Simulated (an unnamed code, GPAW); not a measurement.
# Energy-loss spectra of SnSeS (model structure) at finite momentum

What would EELS show for SnSeS (model structure) at finite q? The cell was made here by substitution or stacking, whether or not such a phase is known. The cell is first relaxed with the unnamed code.

Main program and level: GPAW 26.7.0; DFT, RPBE, plane-wave PAW (GPAW data sets), scalar-relativistic, RPA, finite momentum transfer.

### 1. Set-up

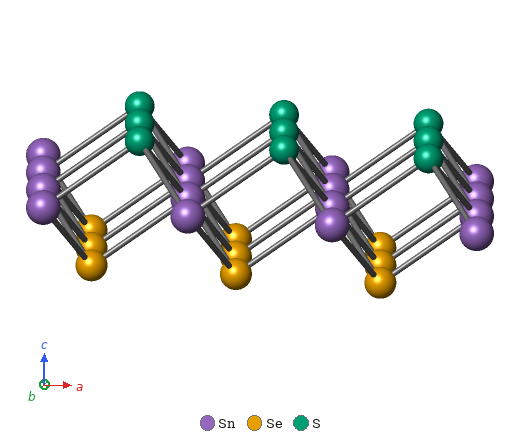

The cell as given, nearly edge on (tin purple, selenium orange, sulfur teal). 3×3×1 cells are drawn. Some periodic images of atoms are drawn too.

The cell holds 3 atoms: 1 Sn, 1 Se and 1 S. Cell: a = 3.675 Å, b = 3.675 Å, c = 29.694 Å, α = 90.0°, β = 90.0°, γ = 120.0°. The Se of the upper face replaced by S in a single layer of SnSe2. Vacuum lies along c. The height across the vacuum is the one that the program set for its solve, not the one typed.

### 2. Relaxation

The structure was built or cut out here, so it is relaxed before any spectrum is computed.

This step: DFT, RPBE, plane-wave PAW, default files, scalar-relativistic, relaxation (unnamed code).

Contents of input.yaml:

```yaml
crystal:
  lattice:
    - [3.67525198, 0.0, 0.0]
    - [-1.83762599, 3.18286158, 0.0]
    - [0.0, 0.0, 19.055728]
  atoms:
    - { symbol: Sn, position: [0.0, 0.0, 0.5] }
    - { symbol: Se, position: [0.3333333333, 0.6666666667, 0.42267724] }
    - { symbol: S, position: [0.6666666667, 0.3333333333, 0.57732276] }
  periodic: [true, true, false]
kpoints:
  mp_grid: { grid: [7, 7, 1] }
scf:
  occupations: { method: fermi_dirac, width: 0.05 }
hamiltonian:
  xc: rpbe
output:
  forces: true
  stress: true
  write_density: true
  write_potential: true
  elf: true
  volumetric_format: npy
relax:
  f_tol: 0.02
  max_steps: 50
  cell: {}
```

Started as:

```bash
> dft run input.yaml --threads 1 --pin off --max-ram 4096MiB --backend cpu --events-out ev --progress --plain --runs-dir out
```

Numbers of over 12 decimals in the logs are rounded to 6 here.

Output:

```text
[...]
F+E_penalty+E_count = -12414.55145742 eV   max|allowed force component| = 6.521e-3 eV/Å   (the final SCF, on the basis selected at the relaxed cell)
  cell:  # Å, volume = 376.7211 Å³
    - [3.827472, 0.0, 0]
    - [-1.913736, 3.314688, 0]
    - [0, 0, 29.693766]
  atoms:
    - { symbol: Sn, position: [1.0599891972489273e-18, 0, 0.322643] }
    - { symbol: Se, position: [0.333333, 0.666667, 0.268174] }
    - { symbol: S, position: [0.666667, 0.333333, 0.371795] }
[key lines of the parts left out:]
SCF converged after 10 iterations
Free energy (F): -12414.551457 eV
Fermi energy:    -5.686107 eV
P = ½ c Tr σ = -0.0247 N/m
```

The job ended after 70 s (1 thread of Intel Xeon Platinum 8375C at 2.90GHz (Ice Lake), shared host; peak memory 0.58 GiB).

With the open boundary the program solves in a cell lengthened to 29.7 Å along the normal; volumes below are of that cell.

Relaxation path:

```csv
step,energy less that of the first step (eV),largest force component (eV/Å),volume (Å³)
1,0.0000,2.1714,347.35
2,-0.2046,1.0435,355.51
3,-0.3080,0.3127,376.09
4,-0.3043,0.3664,376.47
5,-0.3114,0.0056,376.72
6*,-0.3130,0.0065,376.72
```

Relaxation steps marked * repeat the geometry before them on a plane-wave basis chosen anew for their cell, so energy and pressure can jump there. Relaxation step 4 was tried and not accepted.

Forces are held to the 6 operations that the run works with; a distortion that breaks them can't arise in this run.

```csv
cell as run,before,after,change
a (Å),3.675,3.827,+4.1 %
b (Å),3.675,3.827,+4.1 %
```

The atoms that moved most (Å, along periodic axes as changes of fractional coordinates times the final cell, across vacuum about the mean position):

```csv
atom,dx,dy,dz,length
Se2,0.000,0.000,-0.091,0.091
Sn1,0.000,0.000,0.053,0.053
S3,0.000,0.000,0.039,0.039
```

The relaxed structure:

```xyz
3
Lattice="3.8275 0.0000 0.0000 -1.9137 3.3147 0.0000 0.0000 0.0000 29.6938" Properties=species:S:1:pos:R:3
Sn    0.0000    0.0000    9.5805
Se    0.0000    2.2098    7.9631
S     1.9137    1.1049   11.0400
```

The relaxation ends with a largest force component of 0.0065 eV/Å.

### 3. Ground state

The self-consistent density comes first; it also tells whether there is a gap, which decides the occupations and the need for a Drude term.

This step: DFT, RPBE, plane-wave PAW (GPAW data sets), scalar-relativistic, ground state (GPAW 26.7.0).

The cell differs from the one that the last finished run ended in (c 29.694 → 19.056 Å).

Contents of gs.py:

```python
from ase import Atoms
from ase.dft.bandgap import bandgap
from gpaw import GPAW, PW, FermiDirac

atoms = Atoms(['Sn', 'Se', 'S'],
              cell=[[3.827471736887, 0.000000000029, 0.000000000000],
                    [-1.913735868468, 3.314687756397, 0.000000000000],
                    [0.000000000000, 0.000000000000, 19.055728000000]],
              scaled_positions=[[0.000000000000, 1.000000000000, 0.504143194300],
                                [0.333333333333, 0.666666666667, 0.419266005100],
                                [0.666666666667, 0.333333333333, 0.580733994900]],
              pbc=[True, True, False])
atoms.calc = GPAW(mode=PW(500), xc='RPBE', kpts={'size': (7, 7, 1), 'gamma': True},
                  occupations=FermiDirac(0.05), maxiter=150, txt='gs.txt')
print('energy (eV)', atoms.get_potential_energy())
print('Fermi level (eV)', atoms.calc.get_fermi_level())
print('valence electrons', atoms.calc.get_number_of_electrons())
print('gap (eV)', bandgap(atoms.calc, output=None)[0])
print('direct gap (eV)', bandgap(atoms.calc, direct=True, output=None)[0])
atoms.calc.write('gs.gpw')
```

Started as:

```bash
> OMP_NUM_THREADS=1 python gs.py
```

Output:

```text
__  _  _
 | _ |_)|_||  |
 |__||  | ||/\| - 26.7.0

Versions:
  Python: 3.12.14
  ASE:    3.29.0
  Numpy:  2.5.5
  Scipy:  1.18.1
  Libxc:  7.0.0

Input parameters:
  mode=PW(ecut=500.0),
  kpts=MonkhorstPack(size=(7, 7, 1), gamma=True),
  maxiter=150,
  occupations=Occupations(name='fermi-dirac', width=0.05, fixmagmom=False),
  xc=XC(name='RPBE')

Diagonalizing LCAO Hamiltonian
Converting LCAO to pw mode

[...]
|         15 |         1.917 |     0.000 |
|         16 |         1.917 |     0.000 |

Gap: 1.144 eV
Transition (v -> c):
  (s=0, k=0, n=12, [0.00, 0.00, 0.00]) -> (s=0, k=5, n=13, [0.43, 0.00, 0.00])
Direct/indirect transitions are different
Direct gap: 1.479 eV
Transition at: (s=0, k=5, n=12, [0.43, 0.00, 0.00])
vacuum-level: 3.369  # V

--- standard output ---
energy (eV) -11.800657
Fermi level (eV) -2.313122
valence electrons 26.0
gap (eV) 1.144238
direct gap (eV) 1.479193
[key lines of the parts left out:]
Converged in 11 steps
Free energy:     -11.800658
dipole moment: (-6.837155, -10.714313, -0.032923)  # |e|*Ang
```

This step gave:

- energy: -11.80 eV
- Fermi energy: -2.313 eV
- gap on the k-mesh: 1.144 eV
- direct gap on the mesh: 1.479 eV
- electrons: 26

There is a gap, 1.14 eV on this mesh (points off the mesh can give less).

### 4. Bands for the response

At the fixed density, many empty bands are solved on the mesh of the response, since the spectrum sums over them.

This step: DFT, RPBE, plane-wave PAW (GPAW data sets), scalar-relativistic, bands at fixed density (GPAW 26.7.0).

Contents of nscf.py:

```python
from ase.dft.bandgap import bandgap
from gpaw import GPAW, FermiDirac

calc = GPAW('gs.gpw').fixed_density(kpts={'size': (18, 18, 1), 'gamma': True}, nbands=58, convergence={'bands': 52},
                                    occupations=FermiDirac(0.001), txt='nscf.txt')
print('gap (eV)', bandgap(calc, output=None)[0])
print('direct gap (eV)', bandgap(calc, direct=True, output=None)[0])
print('top band over the Fermi level (eV)', min(calc.get_eigenvalues(kpt=k)[51] for k in range(len(calc.get_ibz_k_points()))) - calc.get_fermi_level())
calc.write('full.gpw', mode='all')
```

Started as:

```bash
> OMP_NUM_THREADS=1 python nscf.py
```

Output:

```text
Diagonalizing LCAO Hamiltonian
Converting LCAO to pw mode
convergence criteria:
- Maximum integral of absolute [eigenst]ate change: 4e-08 eV^2 / valence electron
maximum number of iterations: 150

SCF iterations
|iter     |      energy | eigst |  dens |
|iter:   1||             | +3.60 |       |
|iter:   2||             | +2.18 |       |
|iter:   3||             | +1.27 |       |
[...]
|iter:  13||             | -6.61 |       |
|iter:  14||             | -7.05 |       |
|iter:  15||             | -7.40c|       |
SCF steps: 15
  __  _  _
 | _ |_)|_||  |
 |__||  | ||/\| - 26.7.0

Versions:
  Python: 3.12.14
  ASE:    3.29.0
  Numpy:  2.5.5
  Scipy:  1.18.1
  Libxc:  7.0.0

Input parameters:
  mode=PW(ecut=500.0),
  convergence={'bands': 52},
  gpts=array([ 20,  20, 100]),
  kpts=MonkhorstPack(size=(18, 18, 1), gamma=True),
  maxiter=150,
  nbands=58,
  occupations=Occupations(name='fermi-dirac', width=0.001, fixmagmom=False),
  parallel={},
  xc=XC(name='RPBE')

--- standard output ---
gap (eV) 1.051730
direct gap (eV) 1.408405
top band over the Fermi level (eV) 18.160061
```

Numbers from this step:

| Property | Result |
| --- | --- |
| gap on the k-mesh | 1.052 eV |
| direct gap on the mesh | 1.408 eV |

### 5. Loss at finite momentum

At finite momentum transfer the loss function −Im 1/ε shows plasmons and single-particle transitions.

This step: DFT, RPBE, plane-wave PAW (GPAW data sets), scalar-relativistic, RPA, finite momentum transfer (GPAW 26.7.0).

Contents of eels.py:

```python
import numpy as np
from gpaw.response.df import DielectricFunction

df = DielectricFunction('full.gpw', frequencies={'type': 'nonlinear', 'domega0': 0.03, 'omega2': 8},
                        ecut=50,
                        eta=0.1,
                        nbands=52,
                        truncation='2D',
                        txt='df.txt')
for i, q_c in enumerate([[0.0555555556, 0.0000000000, 0.0000000000], [0.1111111111, 0.0000000000, 0.0000000000], [0.2222222222, 0.0000000000, 0.0000000000], [0.3333333333, 0.0000000000, 0.0000000000], [0.5000000000, 0.0000000000, 0.0000000000]]):
    df.get_eels_spectrum(xc='RPA', q_c=np.array(q_c), filename=f'eels_{i}.csv')
```

Started as:

```bash
> OMP_NUM_THREADS=1 python eels.py
```

Output:

```text
Using integrator: PointIntegrator
NonLinearFrequencyDescriptor(from 0.000 to 41.402 eV, 440 points)
Nonperiodic BCs:  [False False  True]
Using integrator: PointIntegrator
NonLinearFrequencyDescriptor(from 0.000 to 41.402 eV, 440 points)
Nonperiodic BCs:  [False False  True]

Calculating chi0 body with:
    Ground state adapter containing:
    Number of spins: 1
    Number of kpoints: 324
    Number of irreducible kpoints: 37
    Number of completely occupied states: 13
    Number of partially occupied states: 13

    Linear response parametrization:
    q_c: [0.0555555556, 0.0, 0.0]
    Number of frequency points: 440
    Planewave cutoff: 50.0
    Number of bands: 52
    Number of planewaves: 189
    Broadening (eta): 0.1

Integrating chi0 body.

Symmetries of q_c:
    Direct symmetries (Uq -> q): 2
    Indirect symmetries (TUq -> q): 0
In total 2 allowed symmetries.

171 groups of equivalent kpoints. 47.222222% reduction.

Integral kind: spectral function
```

Numbers from this step:

| Item | Value |
| --- | --- |
| centre of weight of the strongest loss peak in the window | 7.611 eV |

The loss function −Im 1/ε(q,E) has structure finer than the step of the table below, so its rows give means over 2 eV, whole bins alone (the curve runs from 0 to 18.0 eV). Peaks (eV: height): q = 0.11 Å⁻¹ 7.6: 2.08, 9.7: 1.53; q = 0.21 Å⁻¹ 8.0: 0.960, 10.7: 0.968, 12.8: 0.896; q = 0.42 Å⁻¹ 8.1: 0.450, 15.1: 0.609; q = 0.63 Å⁻¹ 8.5: 0.292, 17.1: 0.469; q = 0.95 Å⁻¹ 3.3: 0.0565, 9.7: 0.183.

The momentum lies along (0.87, 0.50, 0.00); shown as far as the bands summed reach, 18 eV; for a sheet the height is as the program scales it. The loss function −Im 1/ε(q,E) by energy loss; means over each step:

```csv
energy loss (eV),q = 0.11 Å⁻¹,q = 0.21 Å⁻¹,q = 0.42 Å⁻¹,q = 0.63 Å⁻¹,q = 0.95 Å⁻¹
2,0.0669,0.0300,0.0166,0.0126,0.00958
4,0.236,0.0916,0.0429,0.0334,0.0253
6,0.627,0.247,0.106,0.0716,0.0632
8,1.28,0.657,0.342,0.226,0.117
10,1.25,0.791,0.346,0.208,0.148
12,0.822,0.839,0.441,0.274,0.175
14,0.496,0.689,0.553,0.344,0.184
16,0.322,0.485,0.573,0.418,0.208
```

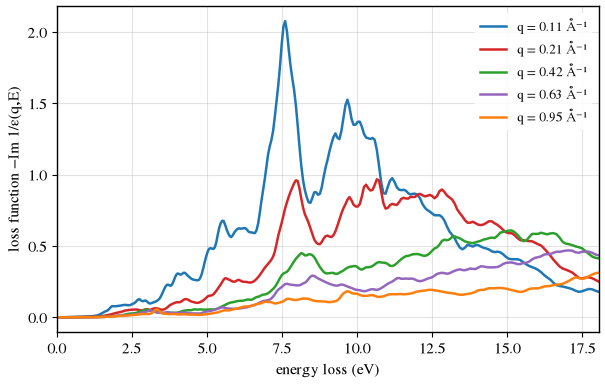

Loss function −Im 1/ε(q,E), plotted against energy loss.

### 6. Results

| Quantity | Value |
| --- | --- |
| centre of weight of the strongest loss peak in the window (loss at finite momentum, q = 0.10 per Å) | 7.61 eV |

At q = 0.11 Å⁻¹ the loss function has distinct maxima near 5.5 eV, 7.6 eV, 9.7 eV and 11.2 eV. Heights and fine structure depend on the k-mesh and the broadening typed. The window ends at 18 eV, and stronger loss can lie above it. Excitons are missing, and the RPBE gap sets the onset of loss too low as a rule.

[Machine, clock and banner lines and Python warnings are left out of the logs.]

[Logs are printed without paths, hosts, clocks, repeated set-up lines and the standing remarks that a program may print on its own settings, such as how far it seeks lower states.]

[Hosts, paths, dates, database ids (printed as entryN), source tags and the programs' standing remarks are cut or masked in the printed files.]
